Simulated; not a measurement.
## Single-point calculation, with input and output: Cu

System: Cu (slab, 12 atoms in the cell).
Method: DFT PBE, scalar-relativistic, plane waves, PAW, no spin polarisation.

The structure derives from an entry of the Crystallography Open Database. Figures and captions count atoms from 1; the log counts them from 0 in places.

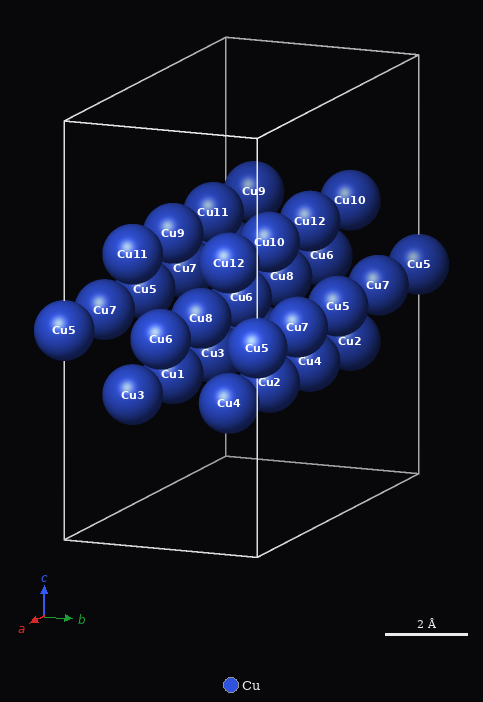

Figure 1. The structure (spheres-only view of the 2 × 1 repeat of the cell, with the vacuum cut short, seen slightly off an axis; atoms are numbered from 1 in the order of the input).

Input:
```yaml
crystal:
  lattice:
    - [5.1332392713, 0.0, 0.0]
    - [0.0, 5.1332392713, 0.0]
    - [0.0, 0.0, 19.0289058448]
  atoms:
    - { symbol: Cu, position: [0.25, 0.25, 0.210206516] }
    - { symbol: Cu, position: [0.25, 0.75, 0.210206516] }
    - { symbol: Cu, position: [0.75, 0.25, 0.210206516] }
    - { symbol: Cu, position: [0.75, 0.75, 0.210206516] }
    - { symbol: Cu, position: [0.0, 0.0, 0.302934327] }
    - { symbol: Cu, position: [0.0, 0.5, 0.302934327] }
    - { symbol: Cu, position: [0.5, 0.0, 0.302934327] }
    - { symbol: Cu, position: [0.5, 0.5, 0.302934327] }
    - { symbol: Cu, position: [0.25, 0.25, 0.3956562666] }
    - { symbol: Cu, position: [0.25, 0.75, 0.3956562666] }
    - { symbol: Cu, position: [0.75, 0.25, 0.3956562666] }
    - { symbol: Cu, position: [0.75, 0.75, 0.3956562666] }
basis:
  ecutwfc: 420
kpoints:
  mp_grid: { grid: [5, 5, 1] }
hamiltonian:
  xc: pbe
scf:
  occupations: { method: gaussian, width: 0.1 }
output:
  forces: true
  eigenvalues: true
efield:
  axis: 3
  dipole_correction: true
  ramp_width: 0.04
```

Hardware: 8 threads of Intel Xeon Gold (Sapphire Rapids), 32 GiB of memory available, shared host.

Launched with:
```bash
dft run input.yaml --threads 8 --pin off --max-ram 22528MiB --backend cpu --events-out ev --progress --plain --runs-dir out
```

Log:
```
Engine: dft, x86_64-unknown-linux-gnu
Pseudopotentials: kind: paw
Pseudopotential: Cu, paw, valence charge 19, recommended cutoff 420 eV (normal), Cu.paw
Functional definition: PBE
  parameter kappa = 0.804
  parameter beta = 0.06672455060314922
  exchange = pbe_x(kappa = kappa, mu = beta*pi^2/3)
  correlation = pbe_c(beta = beta)
Crystal: 12 atoms, lattice volume = 501.414 Å³
Basis set: ecut = 420 eV, 9775 PW (Γ), exchange–correlation on 72×72×256 points (8 copies of the dense FFT grid, shifted against one another)
Bands: 137, of which v1, the nominal top of the filled ones, is band 114 counted from 1 (113 counted from 0)
Symmetry: 32 space group operations
k-points: 6 of 25
Non-local potential: Cu, projectors of the file, l = 0: 3, l = 1: 2, l = 2: 3, l = 3: 1
PAW form: soft (Blöchl's): semilocal exchange-correlation on the pseudo side does not see the compensation charge
PAW one-centre angular grid: Cu, 590 points (default); XC on 64 Gauss nodes
Initial density: superposition of atomic densities (neutral atoms: chi_scale 0, normalization atom), corrected by the library's trained network
Initial wavefunctions: pseudopotential atomic-orbital guess
Functional: x = pbe(κ = 0.804, μ = 0.2195149727645171), c = pbe(β = 0.06672455060314922)
SCF iter   1: F=—  HF=-79497.224735 eV  |F-HF|=—  |Δ(HF+E_count)|=         —  Δρ=3.80e-3  dr2=1.76e-1  ethr=1.77e-3  p=-0.000 e·Å  D=-2.19e-5 V/Å  ΔV_dip=0.00 eV  dr2_dipole=1.81e-9  V_vac-E_F(+/−)=4.48/4.48 eV  ⟨swp⟩=7.8  Hψ=3454  notcnv=0  defer=22
efield: sawtooth ramp at fractional position 0.7829 (placed from the atoms, in the widest stretch of the axis that holds none; the zero of the levels goes with the place), width 0.0400; the density the first Hamiltonian is built on has a dipole p = -0.000 e·Å; the dipole correction subtracts the counter field D = -2.19e-5 V/Å, which shifts the + side's vacuum level by +0.00 eV against the − side's; the planar-averaged density in the ramp window peaks in size at 5.7e-5 e/Å³
preconditioner: auto → LDOS  [metal: Δε(μ)=0.073 eV  Ē_g=7.531 eV  σ=0.100 eV  W_gap=0.39  n_scr=110 (ndim 8)  ℏωp=19.1 eV  f_vac=0.650  D(μ)=3.49/eV (n_scr^D=6)  β→1.0]
SCF iter   2: F=—  HF=-79497.237922 eV  |F-HF|=—  |Δ(HF+E_count)|=   1.32e-2  Δρ=4.00e-3  dr2=1.41e-1  ethr=7.72e-5  p=-0.000 e·Å  D=-7.58e-5 V/Å  ΔV_dip=0.00 eV  dr2_dipole=1.35e-6  V_vac-E_F(+/−)=4.70/4.69 eV  ⟨swp⟩=2.0  Hψ=1367  notcnv=0  defer=96
SCF iter   3: F=—  HF=-79497.221994 eV  |F-HF|=—  |Δ(HF+E_count)|=   1.59e-2  Δρ=1.27e-3  dr2=5.69e-3  ethr=6.16e-5  p=0.000 e·Å  D=7.34e-5 V/Å  ΔV_dip=-0.00 eV  dr2_dipole=2.45e-7  V_vac-E_F(+/−)=4.58/4.58 eV  ⟨swp⟩=2.0  Hψ=1122  notcnv=0  defer=96
SCF iter   4: F=—  HF=-79497.221213 eV  |F-HF|=—  |Δ(HF+E_count)|=   7.81e-4  Δρ=4.58e-4  dr2=5.83e-4  ethr=2.50e-6  p=-0.000 e·Å  D=-6.44e-5 V/Å  ΔV_dip=0.00 eV  dr2_dipole=4.18e-7  V_vac-E_F(+/−)=4.57/4.56 eV  ⟨swp⟩=2.8  Hψ=1210  notcnv=0  defer=96
SCF iter   5: F=—  HF=-79497.221297 eV  |F-HF|=—  |Δ(HF+E_count)|=   8.42e-5  Δρ=1.29e-4  dr2=4.69e-5  ethr=2.56e-7  p=-0.000 e·Å  D=-6.09e-6 V/Å  ΔV_dip=0.00 eV  dr2_dipole=2.55e-9  V_vac-E_F(+/−)=4.56/4.56 eV  ⟨swp⟩=2.8  Hψ=1249  notcnv=0  defer=96
SCF iter   6: F=—  HF=-79497.221128 eV  |F-HF|=—  |Δ(HF+E_count)|=   1.69e-4  Δρ=1.30e-4  dr2=5.14e-5  ethr=2.06e-8  p=-0.000 e·Å  D=-2.57e-5 V/Å  ΔV_dip=0.00 eV  dr2_dipole=6.21e-8  V_vac-E_F(+/−)=4.56/4.56 eV  ⟨swp⟩=2.3  Hψ=1453  notcnv=0  defer=83
SCF iter   7: F=—  HF=-79497.221128 eV  |F-HF|=—  |Δ(HF+E_count)|=   5.77e-7  Δρ=3.26e-5  dr2=3.05e-6  ethr=2.06e-8  p=-0.000 e·Å  D=-1.90e-5 V/Å  ΔV_dip=0.00 eV  dr2_dipole=1.46e-8  V_vac-E_F(+/−)=4.56/4.56 eV  ⟨swp⟩=2.0  Hψ=1101  notcnv=0  defer=83
SCF iter   8: F=—  HF=-79497.221132 eV  |F-HF|=—  |Δ(HF+E_count)|=   3.39e-6  Δρ=5.50e-6  dr2=1.42e-7  ethr=1.34e-9  p=0.000 e·Å  D=2.45e-6 V/Å  ΔV_dip=-0.00 eV  dr2_dipole=3.06e-8  V_vac-E_F(+/−)=4.56/4.56 eV  ⟨swp⟩=2.3  Hψ=1146  notcnv=0  defer=81
SCF iter   9: F=-79497.221132 eV  HF=-79497.221132 eV  |F-HF|=8.24e-9  |Δ(HF+E_count)|=   3.05e-7  Δρ=1.57e-6  dr2=7.54e-9  ethr=4.39e-11  p=-0.000 e·Å  D=-1.11e-5 V/Å  ΔV_dip=0.00 eV  dr2_dipole=1.25e-10  V_vac-E_F(+/−)=4.56/4.56 eV  ⟨swp⟩=23.2  Hψ=4359  notcnv=0
SCF 1 converged in 9 iterations: F = -79497.221132 eV  dr2 = 7.54e-9
  greatest PAW one-centre occupation: 1.000 electrons in one spin orbital (limit 2), on the Cu atom at site 3 (counted from 0), in its partial waves of l = 0
```

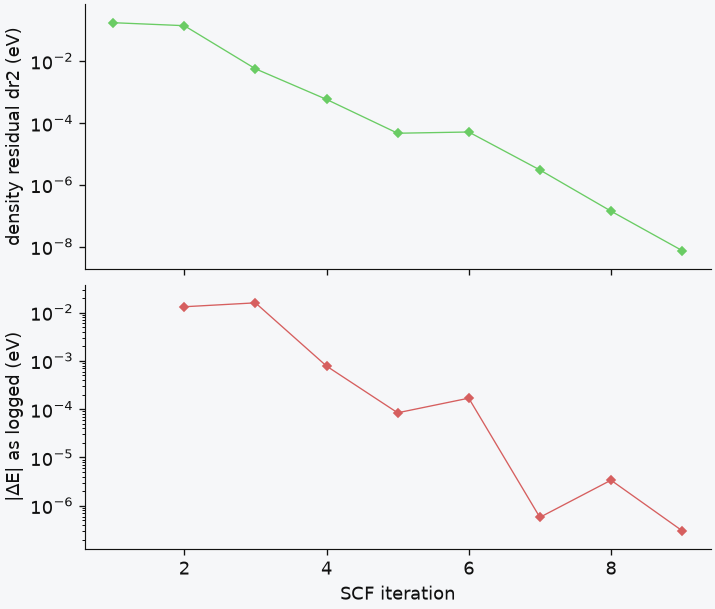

Figure 2. Convergence of the self-consistent field: density residual dr2 and size of the energy change against the SCF iteration. The residual falls almost steadily, with no more than small rises.

```
SCF converged after 9 iterations
Free energy (F): -79497.221132 eV
Harris-Foulkes:  -79497.221132 eV  (|F-HF|=8.24e-9)
Internal energy: -79497.203905 eV  (E = F + TS)
E sigma→0 (E₀):  -79497.212519 eV
Entropy (-TS):   -0.017227 eV (-1.436 meV/atom)
Fermi energy:    1.522147 eV
Dipole field:    D = -0.000002 V/Å  (p = -0.000004 e·Å, saw-weighted, corrected)
Work function:   Φ+ = 4.5631 eV   Φ− = 4.5631 eV
Levels:          The Fermi level and band energies are counted from a zero that moves with the ramp; work functions are not
--- Per-component energies (eV) ---
  E_band       = -7723.820400
  E_kinetic    = 3593.494446
  E_local      = -353102.787112  (includes V_loc(G=0)·N_el)
  E_nonlocal   = 4707.842413
  E_hartree    = 171960.992432
  E_xc         = -1062.318406
  E_vxc        = -1369.723973  (∫ρ·V_xc dr)
  E_paw        = -19982.787348  (= ΣΔE_a)
  E_vpaw       = -5474.640794  (= ΣTr[D̂ρ^β])
  E_aug_tail   = 0.003369  (compensation charges beyond the density's cutoff)
  E_efield     = 0.000000  (sawtooth field / dipole correction)
  E_vefield    = 0.000000  (∫n·V_field dr)
  E_ewald      = 114388.356301
  E_smearing   = -0.017227  (= −TS)
  E_closure    = 0.000000  (closes the sum)
  Σ components = -79497.221132   (vs F -79497.221132, Δ=0.00e0)
--- Forces (eV/Å), atoms counted from 1 ---
  atom   1  Cu     0.00000000    -0.00000000    -0.00661251
  atom   2  Cu    -0.00000000     0.00000000    -0.00661251
  atom   3  Cu     0.00000000    -0.00000000    -0.00661251
  atom   4  Cu     0.00000000     0.00000000    -0.00661251
  atom   5  Cu    -0.00000000     0.00000000    -0.00041947
  atom   6  Cu    -0.00000000    -0.00000000    -0.00041947
  atom   7  Cu    -0.00000000     0.00000000    -0.00041947
  atom   8  Cu    -0.00000000     0.00000000    -0.00041947
  atom   9  Cu    -0.00000000     0.00000000     0.00703486
  atom  10  Cu    -0.00000000     0.00000000     0.00703486
  atom  11  Cu    -0.00000000    -0.00000000     0.00703486
  atom  12  Cu    -0.00000000    -0.00000000     0.00703486
  max |Σ_I F_I| component: 1.15e-5 eV/Å
--- Band table (eV; the first three rows and the last of 6) ---
  k-point 0: bands = ["-111.1097", "-111.1053", "-111.1053", "-111.1010", "-110.6285", "-110.6284", "-110.6242", "-110.6242", "-110.6241", "-110.6241", "-110.6198", "-110.6198", "-68.5106", "-68.5106", "-68.5046", "-68.5046", "-68.4832", "-68.4781", "-68.4781", "-68.4707", "-68.4551", "-68.4551", "-68.4502", "-68.4502", "-68.0513", "-68.0513", "-68.0485", "-68.0485", "-68.0462", "-68.0462", "-68.0449", "-68.0449", "-67.9973", "-67.9973", "-67.9967", "-67.9967", "-67.9932", "-67.9932", "-67.9931", "-67.9931", "-67.9803", "-67.9767", "-67.9751", "-67.9751", "-67.9733", "-67.9733", "-67.9709", "-67.9705", "-6.9250", "-4.3431", "-3.3695", "-3.3695", "-3.1329", "-3.0706", "-2.9999", "-2.9999", "-2.6502", "-2.6241", "-2.5319", "-2.5319", "-2.4276", "-2.4276", "-2.0744", "-1.8090", "-1.6415", "-1.6415", "-1.4917", "-1.4917", "-1.4282", "-1.4157", "-1.4157", "-1.3217", "-1.3217", "-1.3024", "-1.3024", "-1.2250", "-1.2250", "-1.2081", "-1.2081", "-1.1979", "-1.1979", "-0.7884", "-0.6692", "-0.6692", "-0.6111", "-0.5832", "-0.5832", "-0.5527", "-0.3670", "-0.3670", "-0.3079", "-0.2548", "-0.2445", "-0.2445", "-0.2342", "-0.2342", "-0.0804", "-0.0804", "-0.0600", "-0.0600", "-0.0204", "-0.0136", "-0.0082", "0.0477", "0.0477", "0.0809", "0.0809", "0.0883", "0.4153", "0.4158", "0.6040", "1.3259", "1.3259", "1.4353", "1.4353", "1.4652", "1.4652", "2.7347", "4.3088", "4.3088", "4.4607", "4.4607", "5.4849", "5.4849", "5.7218", "6.2784", "6.9624", "7.5269", "7.5269", "7.8303", "7.8303", "8.7511", "8.9661", "9.1494", "9.2567", "9.2567", "9.6441"]
  k-point 1: bands = ["-111.1093", "-111.1057", "-111.1049", "-111.1014", "-110.6280", "-110.6279", "-110.6246", "-110.6245", "-110.6238", "-110.6237", "-110.6203", "-110.6202", "-68.5100", "-68.5053", "-68.5052", "-68.4995", "-68.4827", "-68.4785", "-68.4774", "-68.4714", "-68.4604", "-68.4555", "-68.4546", "-68.4507", "-68.0507", "-68.0483", "-68.0465", "-68.0461", "-68.0455", "-68.0437", "-68.0412", "-68.0400", "-68.0023", "-68.0019", "-67.9982", "-67.9981", "-67.9969", "-67.9964", "-67.9936", "-67.9935", "-67.9796", "-67.9765", "-67.9753", "-67.9747", "-67.9739", "-67.9731", "-67.9712", "-67.9710", "-6.6914", "-4.1419", "-3.9004", "-3.2136", "-3.0122", "-3.0011", "-2.9986", "-2.9046", "-2.6102", "-2.5663", "-2.5307", "-2.4610", "-2.4188", "-2.3786", "-1.9877", "-1.7874", "-1.7724", "-1.6777", "-1.6691", "-1.5623", "-1.5250", "-1.4460", "-1.3772", "-1.3586", "-1.2666", "-1.2651", "-1.2426", "-1.2226", "-1.1940", "-1.1815", "-1.1566", "-1.1472", "-1.0152", "-0.8733", "-0.7728", "-0.7073", "-0.6857", "-0.6450", "-0.5311", "-0.5230", "-0.3847", "-0.3632", "-0.3592", "-0.3419", "-0.3225", "-0.2871", "-0.2829", "-0.2822", "-0.2645", "-0.2405", "-0.1167", "-0.1116", "-0.0997", "-0.0653", "-0.0489", "-0.0151", "0.0261", "0.0325", "0.0369", "0.1198", "0.2034", "0.2137", "0.3143", "0.5865", "0.9513", "1.5525", "1.6262", "2.0663", "3.0857", "3.1564", "3.7241", "3.7814", "4.5805", "4.7751", "5.7329", "5.7379", "5.9439", "6.4538", "6.5226", "6.6586", "7.1792", "7.7668", "7.9718", "8.9903", "9.2525", "9.3890", "9.4252", "9.4660", "9.8437"]
  k-point 2: bands = ["-111.1082", "-111.1068", "-111.1038", "-111.1025", "-110.6270", "-110.6269", "-110.6256", "-110.6256", "-110.6227", "-110.6226", "-110.6213", "-110.6213", "-68.5085", "-68.5067", "-68.4915", "-68.4859", "-68.4814", "-68.4798", "-68.4755", "-68.4743", "-68.4733", "-68.4691", "-68.4534", "-68.4519", "-68.0491", "-68.0477", "-68.0471", "-68.0470", "-68.0325", "-68.0310", "-68.0279", "-68.0271", "-68.0156", "-68.0151", "-68.0115", "-68.0111", "-67.9959", "-67.9955", "-67.9946", "-67.9944", "-67.9778", "-67.9761", "-67.9757", "-67.9756", "-67.9736", "-67.9725", "-67.9721", "-67.9717", "-6.0153", "-4.9932", "-3.6285", "-3.1576", "-2.8362", "-2.7949", "-2.7039", "-2.6982", "-2.5777", "-2.5648", "-2.5176", "-2.4796", "-2.3830", "-2.2601", "-2.0632", "-1.9716", "-1.7984", "-1.7667", "-1.7395", "-1.6894", "-1.4629", "-1.3818", "-1.3595", "-1.2987", "-1.2560", "-1.2359", "-1.1782", "-1.1658", "-1.1580", "-1.1450", "-1.1150", "-0.9484", "-0.9086", "-0.9042", "-0.9005", "-0.8775", "-0.8733", "-0.8671", "-0.7541", "-0.6219", "-0.5232", "-0.4994", "-0.4861", "-0.4652", "-0.4650", "-0.4563", "-0.3958", "-0.3838", "-0.3038", "-0.2972", "-0.2614", "-0.2591", "-0.2306", "-0.2173", "-0.1617", "-0.1291", "-0.0574", "-0.0369", "-0.0331", "-0.0081", "0.0736", "0.1173", "0.1245", "0.1860", "1.6955", "2.0844", "2.1470", "2.6730", "2.8134", "2.8987", "3.2898", "4.1661", "4.7997", "4.9487", "5.4745", "5.6185", "6.4924", "6.5837", "6.6082", "7.2476", "7.7280", "7.7440", "7.8262", "8.3824", "8.4180", "8.9395", "9.1866", "9.2158", "9.7031"]
  k-point 5: bands = ["-111.1067", "-111.1053", "-111.1053", "-111.1040", "-110.6255", "-110.6254", "-110.6241", "-110.6241", "-110.6241", "-110.6241", "-110.6228", "-110.6228", "-68.4895", "-68.4895", "-68.4882", "-68.4875", "-68.4793", "-68.4775", "-68.4775", "-68.4755", "-68.4729", "-68.4721", "-68.4709", "-68.4709", "-68.0306", "-68.0306", "-68.0299", "-68.0299", "-68.0296", "-68.0293", "-68.0286", "-68.0282", "-68.0147", "-68.0142", "-68.0135", "-68.0134", "-68.0128", "-68.0128", "-68.0126", "-68.0126", "-67.9759", "-67.9752", "-67.9745", "-67.9745", "-67.9743", "-67.9743", "-67.9734", "-67.9731", "-5.1554", "-4.2337", "-4.2337", "-3.5309", "-2.9794", "-2.6622", "-2.6622", "-2.4411", "-2.3266", "-2.2857", "-2.1762", "-2.1734", "-2.1560", "-2.1560", "-2.0265", "-2.0265", "-1.9269", "-1.9269", "-1.8922", "-1.7158", "-1.5501", "-1.5412", "-1.4173", "-1.4173", "-1.3821", "-1.3821", "-1.3454", "-1.3274", "-1.0650", "-1.0274", "-0.9122", "-0.9122", "-0.9044", "-0.9044", "-0.8302", "-0.8302", "-0.8201", "-0.7521", "-0.7271", "-0.7271", "-0.6895", "-0.6710", "-0.6435", "-0.5806", "-0.5576", "-0.5576", "-0.5412", "-0.5061", "-0.4759", "-0.4252", "-0.4252", "-0.3708", "-0.3629", "-0.3063", "-0.2947", "-0.2947", "-0.2804", "-0.1582", "-0.1582", "0.0270", "0.0270", "0.0374", "0.0417", "0.0935", "0.3778", "0.9404", "0.9404", "1.8213", "2.6812", "3.7140", "3.7140", "4.8325", "5.3025", "6.5277", "6.5277", "7.3178", "7.3268", "7.3268", "7.4978", "7.7339", "8.2044", "8.6184", "8.6184", "8.7009", "9.3296", "9.3296", "9.6967", "9.8042", "9.8042"]
```

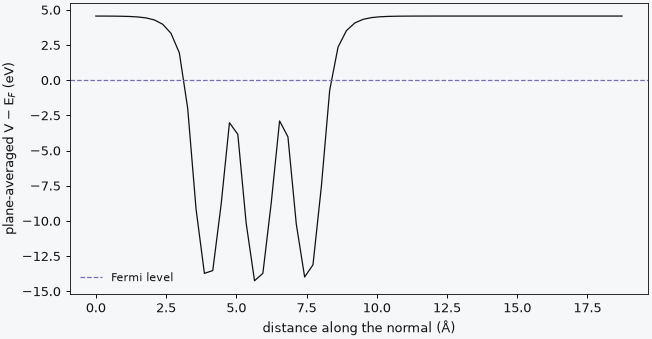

Figure 3. Plane average of the electrostatic potential energy of an electron across the cell, from the Fermi level. The vacuum level lies 4.56 eV above the Fermi level.

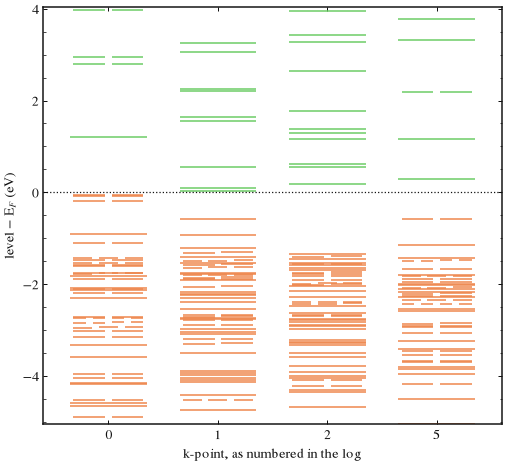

Figure 4. Kohn–Sham levels near the Fermi level (dotted) at the few k-points that the log prints; levels within 0.02 eV of each other stand side by side. The system is metallic on the full mesh.

Results in brief:

- outcome: converged
- electrons treated: 228
- free energy: −79497.2211 eV
- work function, top face: 4.56 eV
- work function, bottom face: 4.56 eV
- Fermi energy: 1.522 eV
- gap on the k-point mesh: none (metallic)
- work function (upper face): 4.56 eV
- largest force (length of the vector): 0.007 eV/Å
- wall time: 2.6 s (CPU time 18 s)
- peak memory: 2 GiB
